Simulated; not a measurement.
# V_N-Be_Ga in GaN (F-43m), charge +2, part 2 of 2

Wanted: the geometry of V_N-Be_Ga at charge +2 in GaN (F-43m), and the states that it brings. We take a cell of 54 host atoms with 1 site emptied and Be put on another atom's site.

Plane-wave PAW DFT, r2SCAN; relaxation and single points of a defect supercell at fixed charge in a uniform background.

So far: Set-up; Relaxation, r2SCAN.

**2. Relaxation, r2SCAN (continued)**

Level of this step: plane-wave PAW DFT, r2SCAN; relaxation of all atoms of a defect supercell at fixed charge in a uniform background; PAW set soft_1.

Step by step:

```
step  energy less that of the first step (eV)  largest force component (eV/Å)
   1                                   0.0000                          2.1173
   2                                  -1.7330                          1.4628
   3                                  -2.8586                          0.4344
   4                                  -2.9446                          0.0869
   5                                  -2.9477                          0.0221
   6                                  -2.9469                          0.0420
   7                                  -2.9480                          0.0019
```

Relaxation step 6 was tried and not accepted.

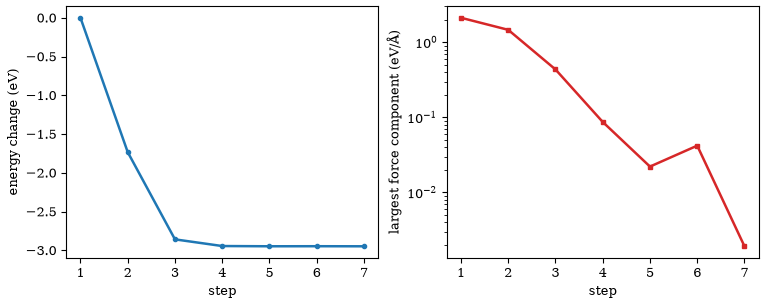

Energy and largest force along the relaxation.

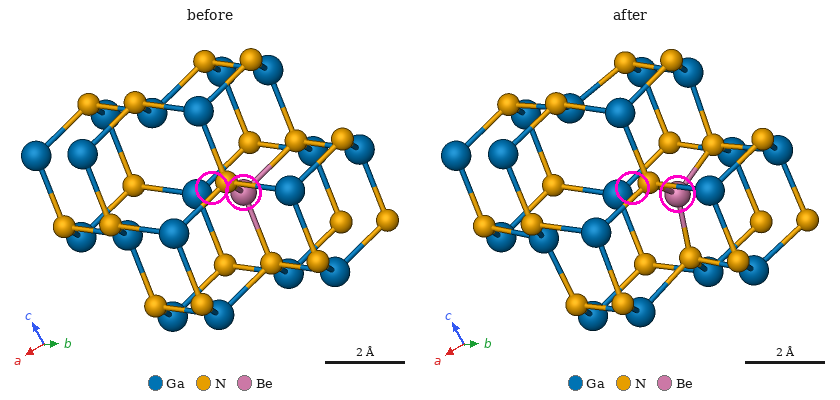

Before and after: the atoms that start within 5 Å of the centre. Be32, which moves most, is ringed if it is among them. A ring with no atom in it marks the empty centre.

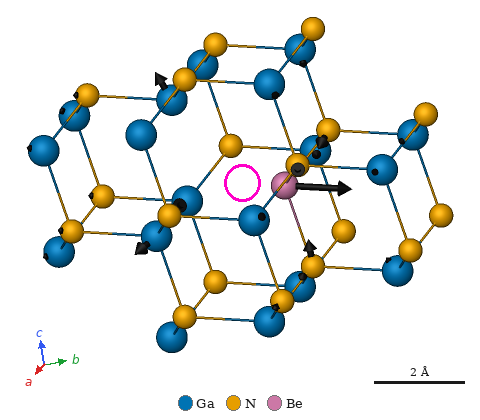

Displacements in the relaxation from the typed sites near the centre, exaggerated, the mean shift taken out; the longest in the cell stands for 0.43 Å. A ring marks the centre wherever it is empty.

The atoms that moved most (Å, from the sites as typed, ahead of the random displacement, the mean shift of all atoms taken out):

```
atom      dx      dy      dz  length
Be32   0.248  -0.244   0.247   0.427
Ga28   0.058   0.096  -0.095   0.147
Ga27  -0.096  -0.058  -0.096   0.147
Ga44  -0.095   0.096   0.058   0.147
 N33  -0.068  -0.096  -0.068   0.136
 N31   0.093   0.065  -0.069   0.132
 N16  -0.069   0.065   0.093   0.132
Ga15   0.010   0.030   0.048   0.058
```

The largest force component ends at 0.0019 eV/Å, within the tolerance of 0.02 eV/Å. The energy fell by 2.95 eV, counted from the randomly displaced start.

The atoms nearest to the centre after the run:

```
atom  distance (Å)
Be32         1.394
 N33         2.330
 N31         2.333
 N16         2.337
Ga44         2.597
Ga27         2.602
Ga28         2.602
Ga30         3.277
Ga48         3.277
Ga50         3.279
Ga15         3.280
Ga34         3.283
Ga17         3.284
 N45         3.305
 N43         3.307
 N29         3.308
```

**3. Levels and charges at this geometry**

This run also reports how far each state near the gap is spread, and the spin density at the nuclei.

The input, qp2_M2.point/input.yaml:

```yaml
crystal:
  checkpoint: "../qp2_M2.relax.run"
  host: checkpoint
total_charge: 2
basis:
  ecutwfc: 500
  xc_grid: 2
hamiltonian:
  xc: r2scan
  pseudopotentials: { kind: paw, paw: { folder: soft_1 } }
kpoints:
  mp_grid: { grid: [2, 2, 2], shift: [0.5, 0.5, 0.5] }
magnetization:
  spin_polarized: true
  initial_magnetization: 2
  spin_locking: { lock_magnetization: hard }
scf:
  occupations: { method: fixed }
  max_iter: 80
output:
  forces: true
  eigenvalues: true
  charged_corrections:
    epsilon: 6.0
    static_epsilon: 10.56
    defect_position: [0.375, 0.541667, 0.375]
  eigenstates: { localisation: true }
  populations: true
  efg: {}
checkpoint:
  read: "../qp2_M2.relax.run"
  write: "../qp2_M2.point.run"
  compress: false
  write_wavefunctions: false
  write_every: 100000
```

Started as:

```
dft run input.yaml --threads 8 --pin off --max-ram 15073MiB --backend cpu --events-out ev --progress --plain --runs-dir out
```

Numbers of over 12 decimals in the logs are rounded to 6 here.

The program printed:

```text
[...]
crystal.checkpoint: the structure is that of <dir>, a `relax` run, at its step 7: its result, under r2scan at a charge of 2 e; 53 atoms read, 0 with a starting moment; crystal.structure_sha256 for this input is
[...]
Crystal: 53 atoms, lattice volume = 614.353 Å³
Basis set: ecut = 500 eV, 15593 PW (Γ), exchange–correlation on 144×144×144 points (8 copies of the dense FFT grid, shifted against one another)
Bands: 288, of which v1, the nominal top of the filled ones, is band 234 counted from 1 (233 counted from 0)
Symmetry: 1 space group operations
[...]
k-points: 4 of 8 (time reversal used)
[...]
Stability of the state it starts from, as read at its close in the collinear treatment: not read, because the mixer in use, unlike msr1, does not test its closes by its own steps (another_mixer); its run was given moments
Starting moments: Σ|m| = 2 μB on 53 of 53 sites; this step starts from the density that it was given
[...]
SCF iter   2: F=-108696.768364 eV  HF=-108696.768364 eV  |F-HF|=1.56e-8  |Δ(HF+E_count)|=   1.51e-8  Δρ=6.16e-7 (↑6.13e-7 ↓6.16e-7)  dr2=3.18e-9  dr2_τ=2.02e-11  dr2_m=1.27e-12  M=2.000 μB ∫|m|=2.254 μB  ethr=1.00e-12  ⟨swp⟩=1.0  Hψ=5388  notcnv=0
SCF 1 converged in 2 iterations: F = -108696.768364 eV  dr2 = 3.18e-9
[...]
this state was not tested for a lower state beside it, because the mixer in use, unlike msr1, does not test its closes by its own steps (another_mixer; see scf.mixing.algorithm and scf.lower_state_search)
SCF converged after 2 iterations
Magnetization: 2.0000 μB (235.0000 up, 233.0000 down)
Absolute magnetization: 2.2603 μB (∫|ρ↑−ρ↓|, with the PAW one-centre terms)
[...]
Per-site moments (μB) at R_I (Å): [(0.00150816, 0.801800), (0.037538, 0.801578), (0.00287249, 0.803456), [... 50 left out ...]
Free energy (F): -108696.768364 eV
[...]
Internal energy: -108696.768364 eV  (E = F + TS)
E sigma→0 (E₀):  -108696.768364 eV
Fermi energy:    9.205216 (↑ 9.492464, ↓ 8.917969) eV
[...]
--- Forces (eV/Å), atoms counted from 1 ---
  atom   1  Ga    -0.00132485    -0.00058562    -0.00133876
  atom   2  N     -0.00011818     0.00123038    -0.00013768
  [... 13 atoms left out ...]
  atom  16  N     -0.00041229    -0.00073733    -0.00055568
  [... 10 atoms left out ...]
  atom  27  Ga     0.00065327     0.00163774     0.00101331
  atom  28  Ga    -0.00021152    -0.00018970    -0.00044478
  [... 1 atom left out ...]
  atom  30  Ga     0.00194665     0.00117290    -0.00071867
  atom  31  N      0.00044718     0.00080411    -0.00030663
  atom  32  Be    -0.00133804     0.00037298     0.00138774
  atom  33  N     -0.00061062     0.00010382     0.00030595
  [... 10 atoms left out ...]
  atom  44  Ga    -0.00028850     0.00030537     0.00075263
  [... 3 atoms left out ...]
  atom  48  Ga     0.00063110    -0.00007845     0.00006587
  [... 1 atom left out ...]
  atom  50  Ga     0.00034747    -0.00026350    -0.00045483
  [... 3 atoms left out ...]
  max |Σ_I F_I| component: 3.59e-3 eV/Å
--- PAW observables at the nuclei: V_zz in 10²¹ V/m², potentials from the cell's mean, atoms counted from 1 ---
  [... 30 lines on atoms farther from the defect left out ...]
  atom  16  N  V_zz =    -1.471417   η = 0.8432   by run symmetry: allowed
            electrostatic potential = -517.528936 V   contact ρ = 1412.399610 e/Å³   contact ρ_s (e/Å³): all electrons +0.069296, valence +0.134113
  [... 20 lines on atoms farther from the defect left out ...]
  atom  27  Ga V_zz =   +18.414885   η = 0.0328   by run symmetry: allowed
[...]
atom  28  Ga V_zz =   +18.598410   η = 0.0244   by run symmetry: allowed
[...]
atom  30  Ga V_zz =    -2.076930   η = 0.8398   by run symmetry: allowed
[...]
atom  31  N  V_zz =    -1.471034   η = 0.8439   by run symmetry: allowed
[...]
atom  32  Be V_zz =    +1.284192   η = 0.0292   by run symmetry: allowed
[...]
atom  33  N  V_zz =    -1.883216   η = 0.0610   by run symmetry: allowed
[...]
atom  44  Ga V_zz =   +18.590080   η = 0.0245   by run symmetry: allowed
[...]
atom  48  Ga V_zz =    +1.949351   η = 0.3954   by run symmetry: allowed
[...]
atom  50  Ga V_zz =    -1.380796   η = 0.7898   by run symmetry: allowed
[...]
--- Charged-cell corrections in eV (Makov–Payne, q = +2.000 e, ε = 6.000 of the electrons, 10.560 with the ions) ---
[...]
E_corr1          = +1.630788  (monopole, q²α_M/2εL)
  F Makov-Payne    = n/a  (the rows are of the electrons' constant alone; dft place-levels tells what screens the charge)
[...]
--- Band table (eV; the first three rows and the last of 8) ---
[...]
[... further k-points left out ...]
--- Löwdin populations: 53 sites ---
  site symbol       q [e]    m [muB]
     0     Ga     12.1370    -0.0091
     1      N      5.7756     0.0496
  [... 13 atoms left out ...]
    15      N      5.9760     0.0589
  [... 10 atoms left out ...]
    26     Ga     12.2346     0.1989
    27     Ga     12.2331     0.1952
  [... 1 atom left out ...]
    29     Ga     12.1435    -0.0084
    30      N      5.9759     0.0590
    31     Be      0.4314    -0.0012
    32      N      5.9762     0.0701
  [... 10 atoms left out ...]
    43     Ga     12.2332     0.1954
  [... 3 atoms left out ...]
    47     Ga     12.1440    -0.0088
  [... 1 atom left out ...]
    49     Ga     12.1435    -0.0088
  [... 3 atoms left out ...]
  spilling = 0.002005 (of n_electrons = 468.000000)
```

Elapsed: 77 s, on 8 threads of Arm Neoverse V2, shared host; peak memory 7.6 GiB; 8.8 min of CPU time.

From eigenstates.tsv, first k-point; energies on the run's zero. The participation number counts the atoms that a state is spread over, of 53; bands count from 0.

```
spin  band  energy (eV)  occupation  participation  largest share on  share
down   227        8.270        1.00           25.5               N47   0.09
down   228        8.274        1.00           27.1               N20   0.07
down   229        8.353        1.00           29.5               N31   0.07
down   230        8.495        1.00           32.6               N33   0.06
down   231        8.520        1.00           31.9               N33   0.07
down   232        8.918        1.00           30.3               N47   0.05
down   233        8.968        0.00           27.3               N18   0.06
down   234       10.045        0.00           11.1              Ga28   0.16
down   235       12.130        0.00           48.1              Ga27   0.05
down   236       12.890        0.00           14.2              Ga27   0.21
down   237       13.199        0.00           10.5              Ga28   0.19
  up   229        8.241        1.00           29.1               N16   0.08
  up   230        8.384        1.00           32.6               N33   0.06
  up   231        8.398        1.00           32.8               N33   0.06
  up   232        8.815        1.00           28.6               N18   0.06
  up   233        8.818        1.00           30.3               N47   0.05
  up   234        9.085        1.00           12.9              Ga28   0.15
  up   235       11.969        0.00           42.0              Ga27   0.08
  up   236       12.583        0.00           13.9              Ga27   0.21
  up   237       12.802        0.00            8.7              Ga28   0.22
  up   238       13.761        0.00           44.2              Ga27   0.06
  up   239       13.770        0.00           47.4               Ga7   0.04
```

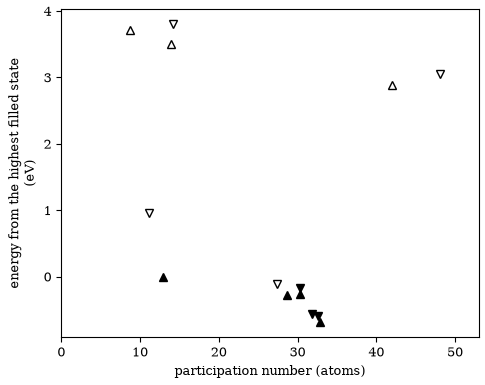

States next to the filling edge at the first k-point: energy against spread. Filled marks are occupied, open marks empty; triangles up and down are the spins.

Under r2SCAN at the first k-point of a 2×2×2 shifted mesh, the highest filled state is spin up, spread over 13 of 53 atoms, and the lowest empty one, 0.12 eV below it, is spin down, spread over 27 of 53 atoms.

Valence electrons by atom (Löwdin), nearest atoms first, with the excess over far atoms of the same element, which can also hold differences between inequivalent host sites (the log counts sites from 0):

```
atom  distance from the centre (Å)  electrons  excess
Be32                          1.39      0.431       -
 N33                          2.33      5.976   0.204
 N31                          2.33      5.976   0.203
 N16                          2.34      5.976   0.203
Ga44                          2.60     12.233   0.097
Ga27                          2.60     12.235   0.098
Ga28                          2.60     12.233   0.097
Ga30                          3.28     12.143   0.007
```

The largest moments in the atoms' spheres: N49 0.06, N18 0.06, N14 0.06, N22 0.06, N24 0.06, N39 0.06 μB.

Isotropic hyperfine couplings from the contact spin densities (Fermi contact term with core polarisation, no dipolar part), the largest:

```
atom  isotope  distance from the centre (Å)  contact spin density (e/Å³)  A (MHz)
Ga27     69Ga                          2.60                         1.04     82.6
Ga44     69Ga                          2.60                        0.910     72.6
Ga28     69Ga                          2.60                        0.907     72.3
Ga13     69Ga                          5.59                       -0.448    -35.7
Ga34     69Ga                          3.28                       -0.424    -33.8
Ga50     69Ga                          3.28                       -0.424    -33.8
Ga30     69Ga                          3.28                       -0.381    -30.4
Ga15     69Ga                          3.28                       -0.380    -30.3
Ga52     69Ga                          5.59                       -0.378    -30.1
Ga48     69Ga                          3.28                       -0.372    -29.6
```

From the caveats of place-levels on the r2SCAN run of this state at a 2×2×2 shifted mesh, each cut to its opening words:

- charge +2 (2 μB): it parts from the run at its places by a charge that spreads by about 1.8 Å along one vector (1.3 Å or more is wide), by its potential at epsilon 6, taken for [...]
- charge +2 (2 μB): the far atoms show a dipole or second moment of the defect's charge, for which the correction takes or leaves out 0.162 eV: further moments aren't read, and [...]
- charge +2 (2 μB): its displacements don't fall off away from the defect: farther atoms stand 0.015 Å off the host's places
- charge +2 (2 μB): its moments are held at its close (magnetization.spin_locking), by a field of 0.353 eV a Bohr magneton, and its energy and levels are of the state that this [...]
- charge +2 (2 μB): filled levels lie above empty ones at the fixed electron count
- charge +2 (2 μB): flagged: stability check not made

**4. Results**

| Quantity | Value |
| --- | --- |
| charge | +2 |
| total moment | 2.00 μB, locked in the input |
| energy over the lowest state of this charge, uncorrected | 1.13 eV |
| energy gained in the first finished relaxation of this state as set up | 2.95 eV, from the randomly displaced start |
| largest displacement from the ideal sites | 0.43 Å |
| atoms nearest to the centre | Be 1.39, N 2.33, N 2.33, N 2.34, Ga 2.60, Ga 2.60, Ga 2.60 Å |
| highest filled state at the first k-point | spin up, spread over 13 of 53 atoms |
| lowest empty state at the first k-point | 0.12 eV below it, spin down, spread over 27 of 53 atoms |
| largest moment in an atom's sphere | 0.06 μB on N49; 5 others come within a tenth of that |

**Reading.** At charge +2 the cell relaxes by 2.95 eV from its start (a figure that depends in part on that start) in its first finished relaxation; after the last one (r2SCAN) atoms stand up to 0.43 Å from the ideal sites; at the first k-point the highest filled state is spread over 13 of 53 atoms and the lowest empty one lies 0.12 eV below it. place-levels (r2SCAN) holds charge +2 at 0 μB (lowest) and 2 μB (0.88 eV over the lowest), and puts (+3/+2) at -0.01 eV (with band filling) and (+2/+1) at 0.27 eV above the valence top, with a gap of 2.17 eV. Another run of this charge, with another spin or start, lies 1.13 eV lower under r2SCAN at a 2×2×2 shifted mesh, so this is not the ground state. The energy fell by 2.948 eV from the randomly displaced start; against the sites as typed, Be32 ends farthest off, by 0.43 Å, once the mean shift is taken out. Under r2SCAN the spin or a carrier reads as spread out; as far as it is, those hyperfine couplings shrink as the cell grows and aren't those of a centre alone. Keep in mind: r2SCAN makes the gap too small and tends to spread out bound carriers.

[Logs are printed without paths, hosts, clocks, repeated set-up lines and the standing remarks that a program may print on its own settings, such as how far it seeks lower states.]

[Hosts, paths, dates, database ids (printed as entryN), source tags and the programs' standing remarks are cut or masked in the printed files.]

[A defect's name tells the site on which it was built; relaxed atoms can leave that site.]

[For some hosts the program warned that the k-mesh of the response run may be too coarse for force constants and the static dielectric constant; such warnings are not shown here.]
